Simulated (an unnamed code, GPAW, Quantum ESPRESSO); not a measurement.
# Monolayer T-TaSe2: surface electronic structure, part 4 of 8

Wanted: the bands by layer, the work function or ionisation potential, and valence spectra of monolayer T-TaSe2. The plain 1×1 cell leaves out the charge-density wave that the real sheet forms. Spin–orbit coupling is left out of the bands unless a step names it.

unnamed code, Quantum ESPRESSO 7.5 and GPAW 26.7.0; DFT, PBEsol, plane-wave PAW, default files, scalar-relativistic (the session's first sound run).

So far, work function, upper face (eV): 4.70 in steps 3, 4 and 6.

## (7) Projected DOS and spectra

Level of this step: DFT, PBEsol, plane waves, ultrasoft GBRV pseudopotentials, scalar-relativistic (Quantum ESPRESSO).

projwfc.x splits the states by atom and shell, which the spectra need, since each shell has its own cross section.

Contents of projwfc.in:

```
&projwfc
  prefix = 'pes'
  outdir = './tmp'
  filpdos = 'pes'
  ngauss = 0
  degauss = 0.01102
  DeltaE = 0.05
  Emin = -29.7
  Emax = 12.3
/
```

On the command line:

```
OMP_NUM_THREADS=1 mpirun -n 4 projwfc.x -in projwfc.in > projwfc.out
```

The program printed:

```text
[banner, memory and clock lines left out]
Program PROJWFC v.7.5 starts

          URL

     ./tmp/pes.save/

     IMPORTANT: XC functional enforced from input :
     Exchange-correlation= PBESOL
                           (   1   4  10   8   0   0   0)
     Any further DFT definition will be discarded
     Please, verify this is what you really want

     negative rho (up, down):  4.852E-02 4.852E-02

     Gaussian broadening (read from input): ngauss,degauss=   0    0.011020

     Calling projwave ....
     one sub-group per band group will be used

     linear algebra parallelized on   4 procs

  Problem Sizes
  natomwfc =           21
  nx       =           11
  nbnd     =           21
  nkstot   =           38
  npwx     =         1408
  nkb      =           61

     Atomic states used for projection
     (read from pseudopotential files):

     state #   1: atom   1 (Se ), wfc  1 (l=0 m= 1)
     state #   2: atom   1 (Se ), wfc  2 (l=1 m= 1)
     state #   3: atom   1 (Se ), wfc  2 (l=1 m= 2)
     state #   4: atom   1 (Se ), wfc  2 (l=1 m= 3)
     state #   5: atom   2 (Ta ), wfc  1 (l=0 m= 1)
     state #   6: atom   2 (Ta ), wfc  2 (l=1 m= 1)
     state #   7: atom   2 (Ta ), wfc  2 (l=1 m= 2)
     state #   8: atom   2 (Ta ), wfc  2 (l=1 m= 3)
     state #   9: atom   2 (Ta ), wfc  3 (l=2 m= 1)
     state #  10: atom   2 (Ta ), wfc  3 (l=2 m= 2)
     state #  11: atom   2 (Ta ), wfc  3 (l=2 m= 3)
     state #  12: atom   2 (Ta ), wfc  3 (l=2 m= 4)
     state #  13: atom   2 (Ta ), wfc  3 (l=2 m= 5)
     state #  14: atom   2 (Ta ), wfc  4 (l=0 m= 1)
     state #  15: atom   2 (Ta ), wfc  5 (l=1 m= 1)
     state #  16: atom   2 (Ta ), wfc  5 (l=1 m= 2)
     state #  17: atom   2 (Ta ), wfc  5 (l=1 m= 3)
     state #  18: atom   3 (Se ), wfc  1 (l=0 m= 1)
     state #  19: atom   3 (Se ), wfc  2 (l=1 m= 1)
     state #  20: atom   3 (Se ), wfc  2 (l=1 m= 2)
     state #  21: atom   3 (Se ), wfc  2 (l=1 m= 3)

 k =   0.0000000000  0.0000000000  0.0000000000
==== e(   1) =   -68.52555 eV ====
     psi = 0.978*[#   5]+0.007*[#   2]+0.007*[#  19]+0.004*[#  14]+0.002*[#   9]
          +0.001*[#   1]+0.001*[#  18]
    |psi|^2 = 1.000
==== e(   2) =   -34.95784 eV ====
     psi = 0.492*[#   7]+0.492*[#   8]+0.007*[#  16]+0.007*[#  17]
    |psi|^2 = 1.000
==== e(   3) =   -34.95784 eV ====
     psi = 0.492*[#   7]+0.492*[#   8]+0.007*[#  16]+0.007*[#  17]
    |psi|^2 = 1.000
==== e(   4) =   -34.93299 eV ====
     psi = 0.983*[#   6]+0.006*[#  15]+0.003*[#   1]+0.003*[#   2]+0.003*[#  18]
          +0.003*[#  19]
    |psi|^2 = 1.000
==== e(   5) =   -14.37867 eV ====
     psi = 0.370*[#  14]+0.304*[#   1]+0.304*[#  18]+0.008*[#   5]+0.006*[#   2]
          +0.006*[#  19]
    |psi|^2 = 0.999
==== e(   6) =   -13.19134 eV ====
     psi = 0.361*[#  15]+0.312*[#   1]+0.312*[#  18]+0.012*[#   6]
    |psi|^2 = 0.999
==== e(   7) =    -5.71868 eV ====
     psi = 0.271*[#   9]+0.269*[#   2]+0.269*[#  19]+0.068*[#  14]+0.051*[#   1]
          +0.051*[#  18]+0.013*[#   5]
    |psi|^2 = 0.992
==== e(   8) =    -2.96712 eV ====
     psi = 0.224*[#  12]+0.224*[#  13]+0.104*[#   3]+0.104*[#   4]+0.104*[#  20]
          +0.104*[#  21]+0.066*[#  10]+0.066*[#  11]
    |psi|^2 = 0.995
==== e(   9) =    -2.96712 eV ====
     psi = 0.224*[#  12]+0.224*[#  13]+0.104*[#   3]+0.104*[#   4]+0.104*[#  20]
          +0.104*[#  21]+0.066*[#  10]+0.066*[#  11]
    |psi|^2 = 0.995
==== e(  10) =    -2.10985 eV ====
     psi = 0.485*[#   2]+0.485*[#  19]+0.018*[#  15]+0.004*[#   6]+0.001*[#   1]
          +0.001*[#  18]
    |psi|^2 = 0.994
==== e(  11) =     0.13773 eV ====
     psi = 0.243*[#   3]+0.243*[#   4]+0.243*[#  20]+0.243*[#  21]+0.008*[#  16]
          +0.008*[#  17]
    |psi|^2 = 0.992
==== e(  12) =     0.13773 eV ====
     psi = 0.243*[#   3]+0.243*[#   4]+0.243*[#  20]+0.243*[#  21]+0.008*[#  16]
          +0.008*[#  17]
    |psi|^2 = 0.992
==== e(  13) =     0.41067 eV ====
     psi = 0.317*[#  10]+0.317*[#  11]+0.165*[#  12]+0.165*[#  13]+0.005*[#   3]
          +0.005*[#   4]+0.005*[#  20]+0.005*[#  21]
    |psi|^2 = 0.985
==== e(  14) =     0.41067 eV ====
     psi = 0.317*[#  10]+0.317*[#  11]+0.165*[#  12]+0.165*[#  13]+0.005*[#   3]
          +0.005*[#   4]+0.005*[#  20]+0.005*[#  21]
    |psi|^2 = 0.985
==== e(  15) =     0.51203 eV ====
     psi = 0.673*[#   9]+0.132*[#   2]+0.132*[#  19]+0.009*[#   1]+0.009*[#  18]
          +0.005*[#  14]
    |psi|^2 = 0.960
==== e(  16) =     4.07803 eV ====
     psi = 0.230*[#  14]+0.058*[#   1]+0.058*[#  18]+0.029*[#   2]+0.029*[#  19]
          +0.025*[#   9]
    |psi|^2 = 0.430
[...]
psi = 0.140*[#   3]+0.140*[#   4]+0.140*[#  20]+0.140*[#  21]+0.106*[#  10]
          +0.106*[#  11]+0.105*[#  12]+0.105*[#  13]
[...]
psi = 0.140*[#   3]+0.140*[#   4]+0.140*[#  20]+0.140*[#  21]+0.106*[#  10]
          +0.106*[#  11]+0.105*[#  12]+0.105*[#  13]
[...]
psi = 0.029*[#  15]+0.007*[#   1]+0.007*[#  18]
[...]
psi = 0.155*[#  14]+0.037*[#   1]+0.037*[#  18]+0.022*[#   2]+0.022*[#  19]
          +0.005*[#   9]
[...]
k =   0.0000000000  0.0962250449  0.0000000000
[...]
+0.001*[#   9]+0.001*[#  14]
[...]
psi = 0.492*[#   7]+0.492*[#   8]+0.007*[#  16]+0.007*[#  17]
[...]
+0.003*[#  19]
[...]
+0.009*[#   5]+0.006*[#   2]+0.006*[#  19]
[...]
+0.005*[#  11]+0.001*[#  12]+0.001*[#  13]
[...]
+0.051*[#  18]+0.012*[#   5]+0.001*[#  16]+0.001*[#  17]
[...]
+0.083*[#  21]+0.080*[#   2]+0.080*[#  19]+0.054*[#  10]+0.054*[#  11]
          +0.022*[#  15]+0.001*[#  16]+0.001*[#  17]
[...]
+0.107*[#  21]+0.075*[#  10]+0.075*[#  11]+0.001*[#  16]+0.001*[#  17]

[...]
+0.027*[#   4]+0.027*[#  20]+0.027*[#  21]+0.005*[#   6]+0.004*[#  15]

[...]
+0.076*[#  11]+0.071*[#   9]+0.025*[#  12]+0.025*[#  13]+0.024*[#  14]
          +0.014*[#   1]+0.014*[#  18]+0.004*[#   2]+0.004*[#  19]+0.003*[#  16]
          +0.003*[#  17]
[...]
+0.122*[#  11]+0.059*[#  12]+0.059*[#  13]+0.006*[#  16]+0.006*[#  17]

[...]
+0.060*[#   2]+0.060*[#  19]+0.008*[#   3]+0.008*[#   4]+0.008*[#  14]
          +0.008*[#  20]+0.008*[#  21]+0.007*[#   1]+0.007*[#  18]+0.001*[#  16]
          +0.001*[#  17]
[...]
+0.094*[#   4]+0.094*[#  20]+0.094*[#  21]+0.003*[#  16]+0.003*[#  17]

[...]
+0.009*[#   6]+0.004*[#  12]+0.004*[#  13]
[...]
+0.004*[#  13]+0.001*[#   7]+0.001*[#   8]
[...]
+0.039*[#  11]+0.004*[#  16]+0.004*[#  17]+0.001*[#   9]
[...]
+0.023*[#   1]+0.023*[#  18]+0.010*[#   2]+0.010*[#  19]
[...]
+0.004*[#  18]+0.004*[#   9]+0.001*[#  16]+0.001*[#  17]
[...]
+0.004*[#   1]+0.004*[#  18]
[...]
+0.001*[#  14]+0.001*[#   9]
[...]
+0.004*[#   2]+0.004*[#  19]+0.003*[#  10]+0.003*[#  11]
[...]
+0.003*[#  18]+0.002*[#   2]+0.002*[#  19]
[...]
+0.012*[#  20]+0.012*[#  21]+0.004*[#  10]+0.004*[#  11]
[...]
+0.002*[#   2]+0.002*[#  19]+0.002*[#   5]+0.001*[#   9]
[...]
k =   0.0000000000  0.2886751347  0.0000000000
[...]
+0.001*[#   1]+0.001*[#  18]
[...]
+0.001*[#   4]+0.001*[#  20]+0.001*[#  21]
[...]
+0.002*[#  20]+0.002*[#  21]+0.001*[#   2]+0.001*[#  19]
[...]
+0.005*[#  15]+0.001*[#   7]+0.001*[#   8]
[...]
+0.005*[#  11]+0.005*[#  15]+0.002*[#  16]+0.002*[#  17]
[...]
+0.008*[#  18]+0.005*[#  14]
[...]
+0.004*[#  21]+0.001*[#   5]+0.001*[#   9]
[...]
+0.007*[#   3]+0.007*[#   4]+0.007*[#  20]+0.007*[#  21]
[...]
k =   0.0000000000  0.3849001795  0.0000000000
[...]
+0.002*[#  16]+0.002*[#  17]+0.002*[#   1]+0.002*[#  18]
[...]
+0.002*[#   4]+0.002*[#  20]+0.002*[#  21]
[...]
+0.001*[#   1]+0.001*[#  18]
[...]
+0.001*[#  20]+0.001*[#  21]
[...]
+0.001*[#   5]
[...]
+0.002*[#   5]+0.001*[#  14]
[...]
+0.001*[#   7]+0.001*[#   8]
[...]
+0.009*[#  11]+0.009*[#  14]
[...]
+0.002*[#  13]
[...]
+0.004*[#  10]+0.004*[#  11]
[...]
k =   0.0000000000  0.4811252244  0.0000000000
[...]
+0.001*[#   2]+0.001*[#  19]
[...]
+0.002*[#   2]+0.002*[#  19]+0.002*[#   5]+0.001*[#   9]
[...]
+0.003*[#  15]+0.003*[#   7]+0.003*[#   8]+0.001*[#   5]
[...]
k =   0.0000000000 -0.5773502693  0.0000000000
[...]
+0.034*[#  13]+0.031*[#  14]+0.002*[#   2]+0.002*[#  19]
[...]
+0.006*[#   7]+0.006*[#   8]+0.001*[#   2]+0.001*[#  19]
[...]
psi = 0.474*[#  12]+0.474*[#  13]+0.024*[#  10]+0.024*[#  11]
[...]
k =   0.0833333333  0.1443375673  0.0000000000
[...]
psi = 0.491*[#   7]+0.491*[#   8]+0.007*[#  16]+0.007*[#  17]
[...]
k =   0.0833333333  0.2405626122  0.0000000000
[...]
k =   0.0833333333  0.3367876571  0.0000000000
[...]
k =   0.0833333333  0.4330127020  0.0000000000
[...]
k =   0.0833333333  0.5292377469  0.0000000000
[...]
k =   0.1666666667  0.2886751347  0.0000000000
[...]
k =   0.1666666667  0.3849001795  0.0000000000
[...]
k =   0.1666666667  0.4811252244  0.0000000000
[...]
k =   0.1666666667  0.5773502693  0.0000000000
[...]
k =   0.2500000000  0.4330127020  0.0000000000
[...]
+0.006*[#  18]
[...]
+0.003*[#   9]
[...]
+0.002*[#  15]
[...]
psi =
[... cut ...]
[...]
+0.004*[#   2]+0.004*[#  19]+0.003*[#  10]+0.003*[#  11]
[...]
+0.012*[#  20]+0.012*[#  21]+0.004*[#  10]+0.004*[#  11]
[...]
+0.001*[#  11]
[...]
k =   0.0000000000  0.2886751347  0.0000000000
[...]
+0.002*[#  20]+0.002*[#  21]+0.001*[#   2]+0.001*[#  19]
[...]
+0.005*[#  11]+0.005*[#  15]+0.002*[#  16]+0.002*[#  17]
[...]
+0.007*[#   3]+0.007*[#   4]+0.007*[#  20]+0.007*[#  21]
[...]
k =   0.0000000000  0.3849001795  0.0000000000
[...]
+0.002*[#  16]+0.002*[#  17]+0.002*[#   1]+0.002*[#  18]
[...]
+0.001*[#   5]
[...]
+0.002*[#   5]+0.001*[#  14]
[...]
+0.001*[#   7]+0.001*[#   8]
[...]
+0.009*[#  11]+0.009*[#  14]
[...]
+0.002*[#  13]
[...]
+0.004*[#  10]+0.004*[#  11]
[...]
k =   0.0000000000  0.4811252244  0.0000000000
[...]
+0.001*[#   2]+0.001*[#  19]
[...]
+0.004*[#  17]+0.002*[#   1]+0.002*[#  18]
[...]
+0.002*[#   4]+0.002*[#  20]+0.002*[#  21]
[...]
+0.002*[#  15]
[...]
+0.002*[#   2]+0.002*[#  19]+0.002*[#   5]+0.001*[#   9]
[...]
+0.001*[#  19]
[...]
+0.003*[#  15]+0.003*[#   7]+0.003*[#   8]+0.001*[#   5]
[...]
+0.131*[#  21]+0.015*[#  12]+0.015*[#  13]
[...]
+0.001*[#   7]+0.001*[#   8]
[...]
psi = 0.260*[#   9]+0.134*[#  10]+0.134*[#  11]+0.104*[#  12]+0.104*[#  13]
[...]
|psi|^2 = 0.983
==== e(  14) =     2.31397 eV ====
     psi = 0.446*[#  12]+0.446*[#  13]+0.029*[#  10]+0.029*[#  11]+0.011*[#   3]
          +0.011*[#   4]+0.011*[#  20]+0.011*[#  21]
    |psi|^2 = 0.994
==== e(  15) =     2.65905 eV ====
     psi = 0.504*[#   9]+0.108*[#  12]+0.108*[#  13]+0.040*[#  14]+0.032*[#   2]
[...]
+0.013*[#  16]+0.013*[#  17]+0.011*[#  10]+0.011*[#  11]+0.007*[#   1]
          +0.007*[#  18]+0.006*[#  15]
    |psi|^2 = 0.984
==== e(  16) =     4.60308 eV ====
     psi = 0.377*[#  14]+0.048*[#  10]+0.048*[#  11]+0.041*[#   3]+0.041*[#   4]
          +0.041*[#  20]+0.041*[#  21]+0.023*[#  15]+0.021*[#   2]+0.021*[#  19]
          +0.020*[#  12]+0.020*[#  13]+0.012*[#   5]+0.011*[#  16]+0.011*[#  17]
          +0.003*[#   1]+0.003*[#  18]+0.002*[#   9]
    |psi|^2 = 0.785
==== e(  17) =     4.63225 eV ====
     psi = 0.238*[#  10]+0.238*[#  11]+0.117*[#   3]+0.117*[#   4]+0.117*[#  20]
          +0.117*[#  21]+0.015*[#  12]+0.015*[#  13]
    |psi|^2 = 0.974
==== e(  18) =     5.14548 eV ====
     psi = 0.120*[#  14]+0.097*[#  10]+0.097*[#  11]+0.068*[#   2]+0.068*[#  19]
          +0.063*[#  15]+0.055*[#   1]+0.055*[#  18]+0.038*[#  16]+0.038*[#  17]
          +0.019*[#   9]+0.013*[#  12]+0.013*[#  13]+0.003*[#   5]+0.003*[#   3]
          +0.003*[#   4]+0.003*[#  20]+0.003*[#  21]
    |psi|^2 = 0.757
==== e(  19) =     5.41802 eV ====
     psi = 0.142*[#  16]+0.142*[#  17]+0.070*[#   1]+0.070*[#  18]+0.066*[#   2]
          +0.066*[#  19]+0.060*[#  15]+0.028*[#  14]+0.026*[#  12]+0.026*[#  13]
          +0.019*[#   9]+0.018*[#  10]+0.018*[#  11]+0.011*[#   3]+0.011*[#   4]
          +0.011*[#  20]+0.011*[#  21]
    |psi|^2 = 0.793
==== e(  20) =     7.08675 eV ====
     psi = 0.022*[#  15]+0.009*[#  14]+0.004*[#   9]+0.003*[#   2]+0.003*[#   3]
          +0.003*[#   4]+0.003*[#  16]+0.003*[#  17]+0.003*[#  19]+0.003*[#  20]
          +0.003*[#  21]+0.001*[#   1]+0.001*[#  18]
    |psi|^2 = 0.067
==== e(  21) =     7.40613 eV ====
     psi = 0.020*[#   2]+0.020*[#
```

Numbers from this step:

```yaml
share_of_occupied_states_in_no_projected_shell: 0.0058 of the occupied states in the window
dos_at_the_fermi_level: 1.525 states/eV/cell
```

The DOS has structure finer than the step of the table below, so its rows give means over 2 eV, whole bins alone (the curve runs from -16.5 to 4.87 eV). Peaks (eV: height): total -13.2: 4.98, -4.8: 4.74, -3.4: 4.6, 4.5: 3.36; Se 4p -4.8: 2.99, -3.5: 2.81, -2.6: 2.26, -2.3: 2.21; Ta 5d 0.2: 1.57, 1.6: 2.00, 2.0: 2.41, 2.4: 2.4; Se 4s -13.2: 3.58; Ta 6p -13.3: 0.788, -4.8: 0.655.

The DOS by E, zero at the Fermi level; means over each step; values in states/eV/cell:

```
E (eV)  total    Se 4p   Ta 5d    Se 4s   Ta 6p    Ta 6s
   -14   1.56   0.0142   0.128     1.06   0.258   0.0940
   -12  0.443  0.00192  0.0312    0.334  0.0738  0.00221
   -10      0        0       0        0       0        0
    -8      0        0       0        0       0        0
    -6   1.03    0.589   0.225   0.0582  0.0289    0.122
    -4   3.11     1.88   0.912   0.0763   0.180   0.0380
    -2   1.84     1.39   0.322   0.0392  0.0656   0.0156
     0   1.27    0.388   0.822  0.00960  0.0111   0.0105
     2   1.83    0.363    1.35   0.0153  0.0223   0.0422
```

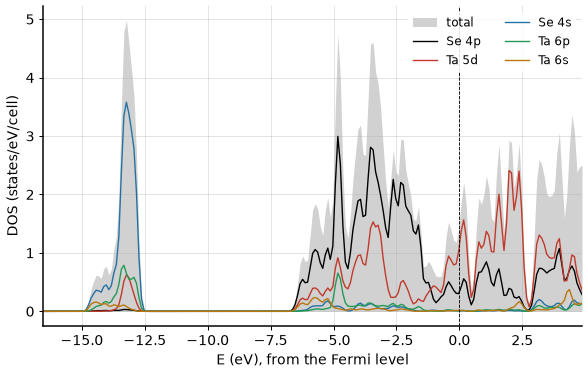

DOS, plotted against E.

Maxima picked by a test of local sharpness, so broad peaks and shoulders can be missing; peaks within 0.45 eV of a curve's cut are left out. Valence peaks, by row:

```
photon energy (eV)  binding energy (eV)  height (% of the maximum within 13 eV)  main shell  its share (%)
              21.2                4.804                                   61.83       Se 4p          54.97
              21.2                3.404                                     100       Ta 5d          55.38
              21.2                2.304                                   57.99       Se 4p          66.11
              21.2               0.3535                                   45.53       Ta 5d          80.92
              40.8                 13.2                                   22.76       Ta 5d          65.87
              40.8                4.804                                   54.49       Ta 5d          73.62
              40.8                3.354                                     100       Ta 5d          82.11
              40.8                2.254                                   44.37       Ta 5d          65.23
              40.8               0.3535                                   57.92       Ta 5d          93.92
               400                13.15                                   73.73       Se 4s           91.1
               400                4.804                                   70.08       Se 4p          74.95
               400                3.404                                     100       Se 4p          68.57
               400                2.354                                   71.94       Se 4p          82.55
               400               0.3535                                   32.13       Ta 5d          55.94
              1487                13.15                                   68.42       Se 4s          84.85
              1487                4.804                                   64.83       Se 4p          58.18
              1487                3.404                                     100       Se 4p          49.24
              1487                2.304                                   61.86       Se 4p          68.76
              1487               0.3535                                   41.43       Ta 5d          75.08
              8048                13.15                                   111.6       Se 4s           91.2
              8048                4.804                                   47.49       Se 4p          47.54
              8048                3.404                                    70.9       Ta 5d          47.84
              8048                2.304                                   42.84       Se 4p          59.43
              8048               0.3535                                   29.71       Ta 5d          75.97
```

Spectra as before, but with a recipe of its own (widths, and in some runs the light), which changes peak heights and what is resolved: Gaussian 0.3 eV, Lorentzian 0.05 eV plus 0.05 times the binding energy, unpolarised light, analyser at 60°, emission 30° from the normal, Fermi edge at 77 K; some photon energies differ too.

(Part 4 of 8 ends here.)

[Logs are printed without paths, hosts, clocks, repeated set-up lines and the standing remarks that a program may print on its own settings, such as how far it seeks lower states.]

[Hosts, paths, dates, database ids (printed as entryN), source tags and the programs' standing remarks are cut or masked in the printed files.]

[Maps of the electrostatic potential energy from the unnamed code leave out the sawtooth potential of an applied field or a dipole correction, so their vacuum need not be flat; work functions include it.]
